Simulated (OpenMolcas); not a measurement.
**Ni³⁺: multiconfigurational calculation**

- system: Ni³⁺, among 2 point charges of −2.5 e at 2.2 Å, linear (D∞h), whose field is part of the energies.
- method: state-averaged CASSCF, active space 7 electrons in the shell 3d, basis ANO-RCC-VDZP, DKH2 scalar Hamiltonian, spin-orbit coupling by RASSI with atomic mean-field integrals (OpenMolcas)

Input:
```
&GATEWAY
Coord
1

Ni 0.0 0.0 0.0
Basis=ANO-RCC-VDZP
Group=XYZ
NoMove
AngMom=0.0 0.0 0.0
AMFI
XField
1 Angstrom 0
0.000000 0.000000 2.200000 -2.500000
&SEWARD
&RASSCF
FileOrb=start.orb
Symmetry=1
Spin=4
nActEl=7 0 0
Inactive=3 6
Ras2=5 0
CIRoot=10 10 1
SDav=10
CIMx=300
Iter=120 100
PrWF=0.3
OrbListing=Nothing
MaxOrb=0
>>> COPY $Project.JobIph JOB001
&RASSCF
FileOrb=start.orb
Symmetry=1
Spin=2
nActEl=7 0 0
Inactive=3 6
Ras2=5 0
CIRoot=40 40 1
SDav=40
CIMx=300
Iter=120 100
PrWF=0.3
OrbListing=Nothing
MaxOrb=0
>>> COPY $Project.JobIph JOB002
&RASSI
NrOfJobIphs=2 10 40
1 2 3 4 5 6 7 8 9 10
1 2 3 4 5 6 7 8 9 10 11 12 13 14 15 16 17 18 19 20 21 22 23 24 25 26 27
28 29 30 31 32 33 34 35 36 37 38 39 40
IphNames
JOB001
JOB002
EJob
SpinOrbit
DIPRint=1.0
SOCoupling=1000.0
Subsets=2
Property=9
'ANGMOM' 1 'ANGMOM' 2 'ANGMOM' 3 'MLTPL  1' 1 'MLTPL  1' 2 'MLTPL  1' 3
'AMFI' 1 'AMFI' 2 'AMFI' 3
SOProperty=3
'ANGMOM' 1 'ANGMOM' 2 'ANGMOM' 3
```

The file start.orb holds starting orbitals from an earlier step. A driver script formed the levels outside the program, from RASSI's spin-orbit matrix and the active-space energies, averaged over the components of each term or state.

Hardware: 1 thread of Arm Neoverse V1, 112 GiB of memory available, shared host.

Run as:
```bash
OMP_NUM_THREADS=1 MOLCAS_MEM=1689 MOLCAS_PROJECT=a pymolcas a.inp > a.log  # once for each step of the input, in one work folder
```

The program's output (extracts):
```
--- SEWARD ---
Basis set label: NI.ANO-RCC...5S4P2D1F.

      Electronic valence basis set:
      ------------------
      Associated Effective Charge  28.000000 au
      Associated Actual Charge     28.000000 au
      Nuclear Model: Point charge

      Shell  nPrim  nBasis  Cartesian Spherical Contaminant
         s      21       5        X
         p      15       4        X
         d      10       2                 X
         f       6       1                 X
                  Relativistic Douglas-Kroll-Hess integrals:
                    - DKH order of Hamiltonian: 2
                    - DKH order of Properties : 0
                  Atomic mean-field integrals
--- RASSCF ---
Wave function specifications:
      -----------------------------

      Number of closed shell electrons          18
      Number of electrons in active shells       7
      Max number of holes in RAS1 space          0
      Max nr of electrons in RAS3 space          0
      Number of inactive orbitals                9
      Number of active orbitals                  5
      Number of secondary orbitals              20
      Spin quantum number                      1.5
      State symmetry                             1
Orbital specifications:
      -----------------------

      Symmetry species                           1   2
                                                ag  au
      Frozen orbitals                            0   0
      Inactive orbitals                          3   6
      Active orbitals                            5   0
      RAS1 orbitals                              0   0
      RAS2 orbitals                              5   0
      RAS3 orbitals                              0   0
      Secondary orbitals                         7  13
      Deleted orbitals                           0   0
      Number of basis functions                 15  19
      Number of CSFs                            10
      Number of root(s) required                10
      Iter CI   SX   CI       RASSCF       Energy    max ROT     max BLB   max BLB  Level Ln srch  Step   QN
          iter iter root      energy       change     param      element    value   shift minimum  type update
 Nr of preliminary CI iterations:   1
      Total energies have been shifted. Add                -1000.00 au
        1   1    7    0  -520.13116212    0.00E+00  -1.69E-01*   6  13 1  6.94E-01*  0.00   0.00    SX    NO
        2   1    7    0  -520.44996380   -3.19E-01* -8.28E-02    5  11 2  4.32E-01*  0.00   0.00    SX    NO
        3   1    6    0  -520.49036837   -4.04E-02*  6.47E-02    6  12 2 -2.36E-01*  0.00   0.00    SX    NO
        4   1    7    0  -520.51216116   -2.18E-02*  4.86E-02    5  11 2  1.86E-01*  0.00   0.00    SX    NO
        5   1    6    0  -520.52084970   -8.69E-03* -1.95E-02    6  12 2 -1.42E-01*  0.00   0.56    LS   YES
        6   1    6    0  -520.53615358   -1.53E-02* -2.29E-03    5  12 1  1.10E-02*  0.00   1.10    QN   YES
        7   1    5    0  -520.53628624   -1.33E-04* -1.24E-04    5  11 2  9.52E-04*  0.00   0.98    QN   YES
        8   1    4    0  -520.53628654   -2.97E-07*  1.92E-05    4  10 2  1.04E-04*  0.00   1.09    QN   YES
        9   1    3    0  -520.53628655   -4.68E-09  -2.30E-06    6  13 1  4.08E-06   0.00   1.00    QN   YES
      Convergence after  9 iterations
       10   1    3    0  -520.53628655   -1.84E-11  -2.30E-06    6   9 1 -2.91E-07   0.00   1.00    QN   YES
      Natural orbitals and occupation numbers for root  1
      sym 1:   1.500000   1.500000   1.000000   1.500000   1.500000
      Natural orbitals and occupation numbers for root  2
      sym 1:   1.500000   1.500000   1.000000   1.500000   1.500000
      Natural orbitals and occupation numbers for root  3
      sym 1:   1.535062   1.535062   1.000000   1.464938   1.464938
::    RASSCF root number  1 Total energy:  -1520.57680776
::    RASSCF root number  2 Total energy:  -1520.57680776
::    RASSCF root number  3 Total energy:  -1520.56755995
::    RASSCF root number  4 Total energy:  -1520.56341996
::    RASSCF root number  5 Total energy:  -1520.56341996
::    RASSCF root number  6 Total energy:  -1520.56319611
::    RASSCF root number  7 Total energy:  -1520.56319611
::    RASSCF root number  8 Total energy:  -1520.49068456
::    RASSCF root number  9 Total energy:  -1520.44888665
::    RASSCF root number 10 Total energy:  -1520.44888665
--- RASSCF ---
Wave function specifications:
      -----------------------------

      Number of closed shell electrons          18
      Number of electrons in active shells       7
      Max number of holes in RAS1 space          0
      Max nr of electrons in RAS3 space          0
      Number of inactive orbitals                9
      Number of active orbitals                  5
      Number of secondary orbitals              20
      Spin quantum number                      0.5
      State symmetry                             1
Orbital specifications:
      -----------------------

      Symmetry species                           1   2
                                                ag  au
      Frozen orbitals                            0   0
      Inactive orbitals                          3   6
      Active orbitals                            5   0
      RAS1 orbitals                              0   0
      RAS2 orbitals                              5   0
      RAS3 orbitals                              0   0
      Secondary orbitals                         7  13
      Deleted orbitals                           0   0
      Number of basis functions                 15  19
      Number of CSFs                            40
      Number of root(s) required                40
      Iter CI   SX   CI       RASSCF       Energy    max ROT     max BLB   max BLB  Level Ln srch  Step   QN
          iter iter root      energy       change     param      element    value   shift minimum  type update
 Nr of preliminary CI iterations:   1
      Total energies have been shifted. Add                -1000.00 au
        1   1    6    0  -520.39694794    0.00E+00  -5.99E-03    4  11 1 -1.71E-02*  0.00   0.00    SX    NO
        2   1    6    0  -520.39718136   -2.33E-04*  3.78E-03    6  12 2 -1.69E-02*  0.00   0.00    SX    NO
        3   1    6    0  -520.39723975   -5.84E-05* -3.20E-03    6  12 2  1.13E-02*  0.00   0.00    SX    NO
        4   1    6    0  -520.39727511   -3.54E-05* -2.57E-03    6  12 2 -9.47E-03*  0.00   0.00    SX    NO
        5   1    6    0  -520.39729859   -2.35E-05* -1.14E-03    6  12 2  7.61E-03*  0.00   0.55    LS   YES
        6   1    4    0  -520.39734272   -4.41E-05* -8.70E-06    6  13 1 -3.81E-05   0.00   1.01    QN   YES
        7   1    3    0  -520.39734272   -1.62E-09   1.13E-06    6  12 2 -4.01E-06   0.00   1.04    QN   YES
      Convergence after  7 iterations
        8   1    3    0  -520.39734272   -1.00E-11   1.13E-06    6  12 2 -6.47E-07   0.00   1.04    QN   YES
      Natural orbitals and occupation numbers for root  1
      sym 1:   1.692102   1.688202   0.677657   1.688202   1.253838
      Natural orbitals and occupation numbers for root  2
      sym 1:   1.253838   1.688202   0.677657   1.688202   1.692102
      Natural orbitals and occupation numbers for root  3
      sym 1:   1.563226   1.406314   1.135766   1.319644   1.575050
::    RASSCF root number  1 Total energy:  -1520.47639554
::    RASSCF root number  2 Total energy:  -1520.47639554
::    RASSCF root number  3 Total energy:  -1520.47639304
::    RASSCF root number  4 Total energy:  -1520.47639304
::    RASSCF root number  5 Total energy:  -1520.47576365
::    RASSCF root number  6 Total energy:  -1520.47109526
::    RASSCF root number  7 Total energy:  -1520.47109526
::    RASSCF root number  8 Total energy:  -1520.46264848
::    RASSCF root number  9 Total energy:  -1520.46148699
::    RASSCF root number 10 Total energy:  -1520.46148699
::    RASSCF root number 11 Total energy:  -1520.45980569
::    RASSCF root number 12 Total energy:  -1520.45980569
::    RASSCF root number 13 Total energy:  -1520.45284308
::    RASSCF root number 14 Total energy:  -1520.45284308
::    RASSCF root number 15 Total energy:  -1520.45147289
::    RASSCF root number 16 Total energy:  -1520.45147289
::    RASSCF root number 17 Total energy:  -1520.43889376
::    RASSCF root number 18 Total energy:  -1520.43889376
::    RASSCF root number 19 Total energy:  -1520.43686771
::    RASSCF root number 20 Total energy:  -1520.43686771
::    RASSCF root number 21 Total energy:  -1520.42976905
::    RASSCF root number 22 Total energy:  -1520.42268876
::    RASSCF root number 23 Total energy:  -1520.42268876
::    RASSCF root number 24 Total energy:  -1520.41562509
::    RASSCF root number 25 Total energy:  -1520.41437085
::    RASSCF root number 26 Total energy:  -1520.41437085
::    RASSCF root number 27 Total energy:  -1520.40390915
::    RASSCF root number 28 Total energy:  -1520.40390915
::    RASSCF root number 29 Total energy:  -1520.34239011
::    RASSCF root number 30 Total energy:  -1520.33929804
--- RASSI ---
SPIN-FREE ENERGIES:
  (Shifted by EMIN (a.u.) =      -1520.5768077636)

 SF State       Relative EMIN(au)   Rel lowest level(eV)    D:o, cm**(-1)      L_eff

     1             0.0000000000        0.0000000000              0.0000         3.0
     2             0.0000000000        0.0000000000              0.0000         3.0
     3             0.0092478180        0.2516459484           2029.6615         2.8
     4             0.0133878030        0.3643006786           2938.2831         2.9
     5             0.0133878030        0.3643006786           2938.2831         2.9
     6             0.0136116544        0.3703919844           2987.4128         3.0
     7             0.0136116544        0.3703919844           2987.4128         3.0
     8             0.0861232079        2.3435318759          18901.8593         1.4
    11             0.1004122230        2.7323557833          22037.9356         4.0
    12             0.1004122230        2.7323557833          22037.9356         4.0
    13             0.1004147187        2.7324236959          22038.4834         4.0
    14             0.1004147187        2.7324236959          22038.4834         4.0
    15             0.1010441173        2.7495505029          22176.6204         4.0
    16             0.1057125074        2.8765838706          23201.2136         4.1
    17             0.1057125074        2.8765838706          23201.2136         4.1
    18             0.1141592834        3.1064323549          25055.0666         4.9
    19             0.1153207699        3.1380380121          25309.9835         4.0
    20             0.1153207699        3.1380380121          25309.9835         4.0
    21             0.1170020775        3.1837887212          25678.9878         4.7
    22             0.1170020775        3.1837887212          25678.9878         4.7
    23             0.1239646837        3.3732508886          27207.1033         4.6
    24             0.1239646837        3.3732508886          27207.1033         4.6
    25             0.1253348747        3.4105356854          27507.8254         1.6
    26             0.1253348747        3.4105356854          27507.8254         1.6
     9             0.1279211167        3.4809109143          28075.4399         1.1
    10             0.1279211167        3.4809109143          28075.4399         1.1
    27             0.1379139997        3.7528311152          30268.6242         4.9
    28             0.1379139997        3.7528311152          30268.6242         4.9
    29             0.1399400488        3.8079627190          30713.2906         2.6
    30             0.1399400488        3.8079627190          30713.2906         2.6
    31             0.1470387113        4.0011271658          32271.2670         1.2
    32             0.1541190046        4.1937917631          33825.2117         5.0
    33             0.1541190046        4.1937917631          33825.2117         5.0
    34             0.1611826724        4.3860039542          35375.5076         2.0
    35             0.1624369098        4.4201334939          35650.7809         2.0
    36             0.1624369098        4.4201334939          35650.7809         2.0
    37             0.1728986141        4.7048109700          37946.8596         5.0
    38             0.1728986141        4.7048109700          37946.8596         5.0
    39             0.2344176535        6.3788293112          51448.7281         3.1
    40             0.2375097211        6.4629687582          52127.3585         3.0
Eigenvalues of complex Hamiltonian:
   -----------------------------------
  (Shifted by EMIN (a.u.) =      -1520.5768077636)

 SO State       Relative EMIN(au)   Rel lowest level(eV)    D:o, cm**(-1)     J-value

     1            -0.0055369279        0.0000000000              0.0000         1.7
     2            -0.0055369279        0.0000000000              0.0000         1.7
     3            -0.0024755747        0.0833036635            671.8894         2.4
     4            -0.0024755747        0.0833036635            671.8894         2.4
     5             0.0007327940        0.1706078232           1376.0449         2.7
     6             0.0007327940        0.1706078232           1376.0449         2.7
     7             0.0041366198        0.2632306429           2123.0983         2.5
     8             0.0041366198        0.2632306429           2123.0983         2.5
     9             0.0055837566        0.3026092420           2440.7081         4.3
    10             0.0055837566        0.3026092420           2440.7081         4.3
    11             0.0065952974        0.3301346695           2662.7157         3.7
    12             0.0065952974        0.3301346695           2662.7157         3.7
    13             0.0090331449        0.3964718795           3197.7614         3.4
    14             0.0090331449        0.3964718795           3197.7614         3.4
    15             0.0104610212        0.4353263719           3511.1440         2.3
    16             0.0104610212        0.4353263719           3511.1440         2.3
    17             0.0121502772        0.4812933687           3881.8928         2.9
    18             0.0121502772        0.4812933687           3881.8928         2.9
    19             0.0129101147        0.5019696002           4048.6579         3.4
    20             0.0129101147        0.5019696002           4048.6579         3.4
    21             0.0154677105        0.5715653273           4609.9853         1.9
    22             0.0154677105        0.5715653273           4609.9853         1.9
    23             0.0165040965        0.5997668271           4837.4457         2.4
    24             0.0165040965        0.5997668271           4837.4457         2.4
    25             0.0180879443        0.6428655218           5185.0601         1.6
    26             0.0180879443        0.6428655218           5185.0601         1.6
    27             0.0193313365        0.6766999472           5457.9532         1.6
    28             0.0193313365        0.6766999472           5457.9532         1.6
    29             0.0853661604        2.4735990465          19950.9218         1.8
    30             0.0853661604        2.4735990465          19950.9218         1.8
    31             0.0855979675        2.4799068390          20001.7976         2.2
    32             0.0855979675        2.4799068390          20001.7976         2.2
    33             0.0971534781        2.7943483005          22537.9390         4.2
    34             0.0971534781        2.7943483005          22537.9390         4.2
    35             0.0974876012        2.8034402542          22611.2705         3.7
    36             0.0974876012        2.8034402542          22611.2705         3.7
    37             0.0983475703        2.8268412055          22800.0119         4.4
    38             0.0983475703        2.8268412055          22800.0119         4.4
    39             0.1026801078        2.9447355572          23750.8940         3.0
    40             0.1026801078        2.9447355572          23750.8940         3.0
    41             0.1030750994        2.9554838269          23837.5847         3.6
Weights of the five most important spin-orbit-free states for each spin-orbit state.

 SO State  Total energy (au)           Spin-free states, spin, and weights
 -------------------------------------------------------------------------------------------------------
    1        -0.005537       1 1.5  0.4989    2 1.5  0.4989   19 0.5  0.0011   20 0.5  0.0011   33 0.5  0.0000
    2        -0.005537       2 1.5  0.4989    1 1.5  0.4989   19 0.5  0.0011   20 0.5  0.0011   33 0.5  0.0000
    3        -0.002476       1 1.5  0.4773    2 1.5  0.4773    6 1.5  0.0218    7 1.5  0.0218   17 0.5  0.0005
    4        -0.002476       2 1.5  0.4773    1 1.5  0.4773    6 1.5  0.0218    7 1.5  0.0218   16 0.5  0.0005
    5         0.000733       2 1.5  0.4580    1 1.5  0.4580    6 1.5  0.0369    7 1.5  0.0369    4 1.5  0.0041
    6         0.000733       1 1.5  0.4580    2 1.5  0.4580    7 1.5  0.0369    6 1.5  0.0369    4 1.5  0.0041
    7         0.004137       2 1.5  0.4266    1 1.5  0.4266    6 1.5  0.0423    7 1.5  0.0423    3 1.5  0.0210
    8         0.004137       1 1.5  0.4266    2 1.5  0.4266    6 1.5  0.0423    7 1.5  0.0423    3 1.5  0.0210
    9         0.005584       3 1.5  0.6792    4 1.5  0.1495    5 1.5  0.1495    7 1.5  0.0092    6 1.5  0.0092
   10         0.005584       3 1.5  0.6792    4 1.5  0.1495    5 1.5  0.1495    7 1.5  0.0092    6 1.5  0.0092
   11         0.006595       3 1.5  0.5903    5 1.5  0.1461    4 1.5  0.1461    2 1.5  0.0423    1 1.5  0.0423
   12         0.006595       3 1.5  0.5903    5 1.5  0.1461    4 1.5  0.1461    1 1.5  0.0423    2 1.5  0.0423
```

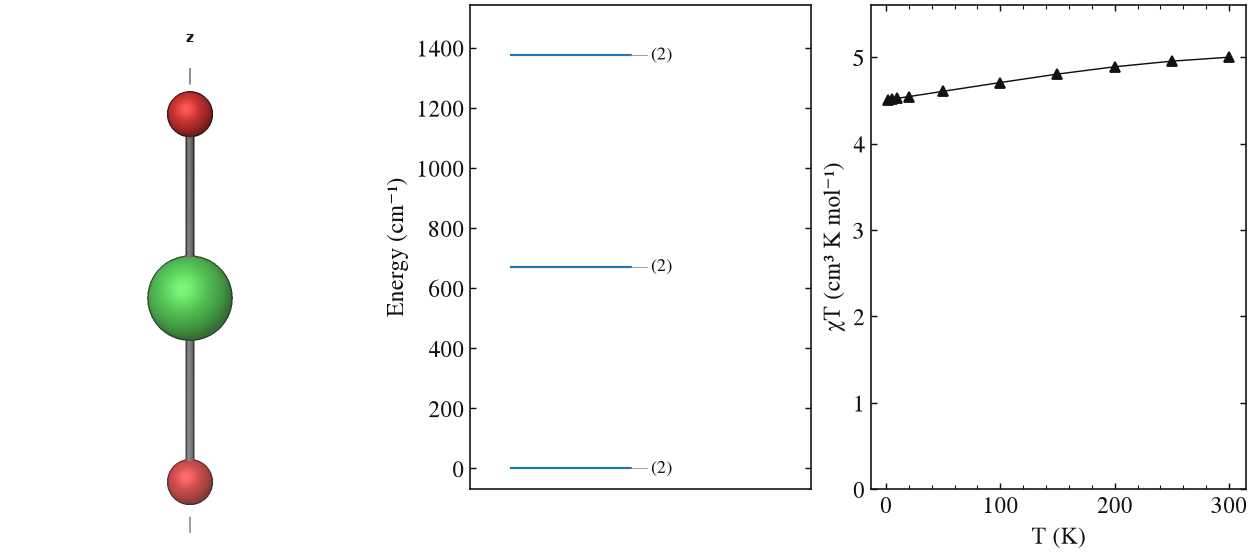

**Figure 1.** Ni³⁺ (3d⁷) among 2 point charges of −2.5 e at 2.2 Å, arranged as: linear (D∞h), with its levels and susceptibility. Labels give the representation in O, Td, D4 or D3 as the site allows (double group for half-integer spin) where it could be assigned and, in brackets, the degeneracy; spin-free states, where drawn, share the zero of the spin-orbit levels. Powder susceptibility by Van Vleck's formula. The ground level is a Kramers doublet, 100 % from states of spin multiplicity 4. Its principal g values are 0.00, 0.00 and 12.00, easy-axis. The next level lies at 672 cm⁻¹. χT is 4.51 cm³ K mol⁻¹ at 2 K and 5.00 at 300 K, an effective moment of 6.32 μB.

Key numbers:

- outcome: converged
- energy of the lowest spin-free term: −1520.57681 hartree
- energy of the lowest spin-orbit level: −1520.58234 hartree
- largest spread among components of a term: 0.0 cm⁻¹
- wall time: 10 s

Notes:

Without dynamic correlation the splittings between terms come out too large, often by 20 to 50 %. Limits: point charges lack covalency, field too small at true ligand charges; small active space favours high spin, ground spin may be wrong.
